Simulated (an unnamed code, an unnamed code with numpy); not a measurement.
# ZnCdSe2: photoexcited carriers and the lattice, part 2 of 2

What does a dense electron–hole plasma do to the lattice of ZnCdSe2? The cell was relaxed beforehand at this level; its volume lies 2.3 % under that of the starting entry.

unnamed code; DFT PBEsol, scalar-relativistic, plane waves, PAW.

So far. Step 3 (Ground state, excited electrons 0 e/cell): At this level the gap is 0.73 eV on the k-mesh of the self-consistent run, which can miss the band edges. The relaxed cell has a = 4.121, c = 5.912 Å (conventional setting).

**6. Phonons, excited electrons 0.08 e/cell**

input.yaml reads:

```yaml
crystal:
  lattice:
    - [4.1205861196, 0.0, 0.0]
    - [0.0, 4.1205861196, 0.0]
    - [0.0, 0.0, 5.9122473938]
  atoms:
    - { symbol: Zn, position: [0.5, 0.5, 0.5] }
    - { symbol: Cd, position: [0.0, 0.0, 0.0] }
    - { symbol: Se, position: [0.0, 0.5, 0.7267394549] }
    - { symbol: Se, position: [0.5, 0.0, 0.2732605451] }
kpoints:
  mp_grid: { grid: [8, 8, 6] }
hamiltonian:
  xc: pbesol
scf:
  occupations: { method: fermi_dirac, width: 0.05, conduction_electrons: 0.08 }
  n_extra_bands: 10
output:
  eigenvalues: true
phonons:
  method: fd
  supercell: [1, 1, 1]
```

Command:

```
dft run input.yaml --threads 4 --pin off --max-ram 8192MiB --backend cpu --events-out ev --progress --plain --runs-dir out
```

Numbers of over 12 decimals in the logs are rounded to 6 here.

Log:

```text
[...]
Crystal: 4 atoms, lattice volume = 100.385 Å³
Basis set: ecut = 420 eV, 1939 PW (Γ), exchange–correlation on 60×60×80 points (8 copies of the dense FFT grid, shifted against one another)
Bands: 43, of which v1, the nominal top of the filled ones, is band 32 counted from 1 (31 counted from 0)
Symmetry: 8 space group operations
k-points: 60 of 384 (time reversal used)
[...]
k-point 2: bands = [... 28 lower, 5.5121, 5.5121, 6.6503, 6.6503, 9.8889, 10.6263, 10.9733, 12.0162, ... 7 higher]
  k-point 59: bands = [... 28 lower, 4.5424, 4.7267, 4.7267, 4.7514, 12.3019, 12.4237, 12.4237, 12.6382, ... 7 higher]
[...]
ASR residual: 6.405e-4 → 0.000e0 eV/Å²; symmetrization residual: 3.621e-4 eV/Å²
  largest component of a force at the reference: 1.4e-2 eV/Å
  ASR residual per site (eV/Å²): 1.37e-4 3.29e-4 6.40e-4 6.40e-4
[...]
[key lines of the parts left out:]
SCF converged after 10 iterations
Free energy (F): -22315.671684 eV
Fermi energy:    8.201478 (holes 7.084147, electrons 9.318809) eV
```

Elapsed: 80 s, on 4 threads of Arm Neoverse V1, shared host; peak memory 0.92 GiB.

**7. Self-consistent run, excited carriers**

input.yaml, the sections that differ from step 6:

```yaml
scf:
  occupations: { method: fermi_dirac, width: 0.05, conduction_electrons: 0.24 }
  n_extra_bands: 10
output:
  forces: true
  stress: true
  eigenvalues: true
  populations: true
# crystal, kpoints, hamiltonian: as in step 6
# phonons: removed
```

Log:

```text
[...]
Crystal: 4 atoms, lattice volume = 100.385 Å³
Basis set: ecut = 420 eV, 1939 PW (Γ), exchange–correlation on 60×60×80 points (8 copies of the dense FFT grid, shifted against one another)
Bands: 43, of which v1, the nominal top of the filled ones, is band 32 counted from 1 (31 counted from 0)
Symmetry: 8 space group operations
[...]
k-points: 60 of 384 (time reversal used)
[...]
k-point 2: bands = [... 28 lower, 5.4795, 5.4795, 6.6098, 6.6098, 9.8623, 10.6160, 10.9521, 12.0008, ... 7 higher]
  k-point 59: bands = [... 28 lower, 4.5022, 4.6958, 4.6958, 4.7302, 12.2688, 12.4019, 12.4019, 12.6225, ... 7 higher]
--- Löwdin populations: 4 sites ---
  site symbol       q [e]
     0     Zn     10.8175
     1     Cd     18.8282
     2     Se     16.9706
     3     Se     16.9706
  spilling = 0.006454 (of n_electrons = 64.000000)
[key lines of the parts left out:]
SCF converged after 8 iterations
Free energy (F): -22315.260251 eV
Fermi energy:    8.277114 (holes 6.887788, electrons 9.666440) eV
P = ⅓ Tr σ = 1.0326 GPa (10.326 kbar)
```

The job ended after 9.7 s (4 threads; peak memory 0.51 GiB; 38 s of CPU time).

**8. Phonons, excited electrons 0.24 e/cell**

input.yaml, as its differences from that of step 7:

```diff
@@ -18,5 +18,5 @@
 output:
-  forces: true
-  stress: true
   eigenvalues: true
-  populations: true
+phonons:
+  method: fd
+  supercell: [1, 1, 1]
```

Log:

```text
[...]
Crystal: 4 atoms, lattice volume = 100.385 Å³
Basis set: ecut = 420 eV, 1939 PW (Γ), exchange–correlation on 60×60×80 points (8 copies of the dense FFT grid, shifted against one another)
Bands: 43, of which v1, the nominal top of the filled ones, is band 32 counted from 1 (31 counted from 0)
Symmetry: 8 space group operations
k-points: 60 of 384 (time reversal used)
[...]
k-point 2: bands = [... 28 lower, 5.4796, 5.4796, 6.6099, 6.6099, 9.8624, 10.6160, 10.9522, 12.0009, ... 7 higher]
  k-point 59: bands = [... 28 lower, 4.5023, 4.6959, 4.6959, 4.7303, 12.2689, 12.4020, 12.4020, 12.6226, ... 7 higher]
[...]
ASR residual: 2.638e-4 → 0.000e0 eV/Å²; symmetrization residual: 2.456e-4 eV/Å²
  largest component of a force at the reference: 3.6e-2 eV/Å
  ASR residual per site (eV/Å²): 1.51e-4 2.64e-4 2.14e-4 2.14e-4
[...]
[key lines of the parts left out:]
SCF converged after 11 iterations
Free energy (F): -22315.260251 eV
Fermi energy:    8.277235 (holes 6.887926, electrons 9.666544) eV
```

Elapsed: 84 s, on 4 threads; peak memory 0.92 GiB; 5.5 min of CPU time.

**9. Self-consistent run, excited carriers**

input.yaml, the sections that differ from step 8:

```yaml
scf:
  occupations: { method: fermi_dirac, width: 0.05, conduction_electrons: 0.6 }
  n_extra_bands: 10
output:
  forces: true
  stress: true
  eigenvalues: true
  populations: true
# crystal, kpoints, hamiltonian: as in step 8
# phonons: removed
```

Log:

```text
[...]
Crystal: 4 atoms, lattice volume = 100.385 Å³
Basis set: ecut = 420 eV, 1939 PW (Γ), exchange–correlation on 60×60×80 points (8 copies of the dense FFT grid, shifted against one another)
Bands: 43, of which v1, the nominal top of the filled ones, is band 32 counted from 1 (31 counted from 0)
Symmetry: 8 space group operations
[...]
k-points: 60 of 384 (time reversal used)
[...]
k-point 2: bands = [... 28 lower, 5.4095, 5.4095, 6.5223, 6.5223, 9.8097, 10.5962, 10.9086, 11.9702, ... 7 higher]
  k-point 59: bands = [... 28 lower, 4.4157, 4.6341, 4.6341, 4.6844, 12.1999, 12.3598, 12.3598, 12.5882, ... 7 higher]
--- Löwdin populations: 4 sites ---
  site symbol       q [e]
     0     Zn     10.8852
     1     Cd     18.9025
     2     Se     16.8831
     3     Se     16.8831
  spilling = 0.006970 (of n_electrons = 64.000000)
[key lines of the parts left out:]
SCF converged after 11 iterations
Free energy (F): -22314.107319 eV
Fermi energy:    8.319867 (holes 6.568260, electrons 10.071475) eV
P = ⅓ Tr σ = 2.7937 GPa (27.937 kbar)
```

Wall time 11 s (4 threads); peak memory 0.51 GiB.

Forces of up to 0.17 eV/Å remain, so this geometry is not at rest at this level.

**10. Phonons, excited electrons 0.6 e/cell**

input.yaml, as its differences from that of step 9:

```diff
@@ -18,5 +18,5 @@
 output:
-  forces: true
-  stress: true
   eigenvalues: true
-  populations: true
+phonons:
+  method: fd
+  supercell: [1, 1, 1]
```

Log:

```text
[...]
Crystal: 4 atoms, lattice volume = 100.385 Å³
Basis set: ecut = 420 eV, 1939 PW (Γ), exchange–correlation on 60×60×80 points (8 copies of the dense FFT grid, shifted against one another)
Bands: 43, of which v1, the nominal top of the filled ones, is band 32 counted from 1 (31 counted from 0)
Symmetry: 8 space group operations
k-points: 60 of 384 (time reversal used)
[...]
k-point 2: bands = [... 28 lower, 5.4096, 5.4096, 6.5223, 6.5223, 9.8098, 10.5963, 10.9086, 11.9703, ... 7 higher]
  k-point 59: bands = [... 28 lower, 4.4158, 4.6342, 4.6342, 4.6844, 12.1999, 12.3598, 12.3598, 12.5882, ... 7 higher]
[...]
ASR residual: 3.083e-4 → 0.000e0 eV/Å²; symmetrization residual: 2.239e-4 eV/Å²
  largest component of a force at the reference: 1.7e-1 eV/Å
  ASR residual per site (eV/Å²): 1.04e-4 3.08e-4 1.76e-4 1.76e-4
[...]
[key lines of the parts left out:]
SCF converged after 14 iterations
Free energy (F): -22314.107319 eV
Fermi energy:    8.319909 (holes 6.568307, electrons 10.071510) eV
```

It took 91 s on 4 threads; peak memory 0.92 GiB; 6 min of CPU time.

**11. The series**

This step: DFT PBEsol, scalar-relativistic, plane waves, PAW (unnamed code with numpy post-processing).

At the cell of the ground state; adiabatic phonons, no LO-TO term. Series, by row:

```csv
x electrons a cell held in the conduction bands (e/cell),carriers (cm^-3),pressure change (GPa),gap between the band sets (eV),Fermi level - valence top (eV),largest force component (eV/Å),highest Γ mode (cm⁻¹),lowest optical Γ mode (cm⁻¹),lowest mode off Γ (cm⁻¹)
0,0,0,0.7274,-,1.00e-4,201.9,51.8,-
0.08,7.97e20,0.369,0.739,-,0.0136,202,51.8,-
0.24,2.39e21,1.034,0.7638,-,0.0361,201.1,49.8,-
0.6,5.98e21,2.795,0.8208,-,0.1674,197,41.1,-
```

Frequency against x electrons a cell held in the conduction bands:

```csv
x electrons a cell held in the conduction bands (e/cell),highest Γ mode (cm⁻¹),lowest optical Γ mode (cm⁻¹)
0.000,202,51.8
0.080,202,51.8
0.240,201,49.8
0.600,197,41.1
```

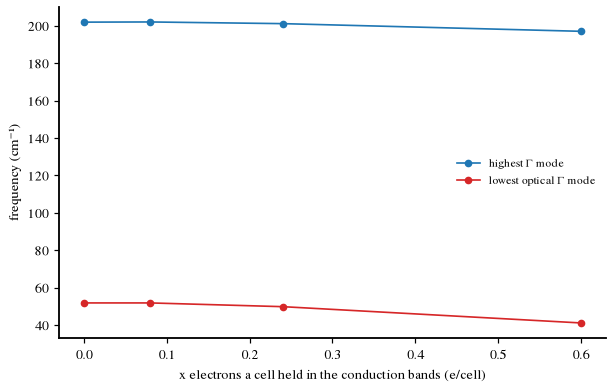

Frequency against x electrons a cell held in the conduction bands.

**12. Outcome**

* x electrons a cell held in the conduction bands (e/cell), first and last: 0 and 0.6
* carriers (cm^-3), first and last: 0 and 5.98e21
* pressure change (GPa), first and last: 0 and 2.795
* gap between the band sets (eV), first and last: 0.7274 and 0.8208
* largest force component (eV/Å), first and last: 1.00e-4 and 0.1674
* highest Γ mode (cm⁻¹), first and last: 201.9 and 197
* lowest optical Γ mode (cm⁻¹), first and last: 51.8 and 41.1

With 0.6 excited electrons a cell the highest zone-centre frequency falls by 2.4 %. The highest zone-centre frequency goes from 202 to 197 cm⁻¹ at the last point. At the last point the carriers raise the mean pressure on the clamped cell by 2.8 GPa. Frequencies are ranked by size, not followed by pattern, so where modes cross a single mode can soften far more than these figures show. In the members of the series only the zone centre was solved for the phonons. The ions stay at their ground-state places. The gap column is the Kohn–Sham value and leaves out the change in screened exchange among the carriers. Electrons and holes keep separate Fermi levels, as after a light pulse and before recombination. Spin–orbit coupling is left out, which can shift and split bands of the heavier elements.

[Launcher and loader lines and one remark on files are left out of these logs.]

[Logs are printed without paths, hosts, clocks, repeated set-up lines and the standing remarks that a program may print on its own settings, such as how far it seeks lower states.]

[Hosts, paths, dates, database ids (printed as entryN), source tags and the programs' standing remarks are cut or masked in the printed files.]
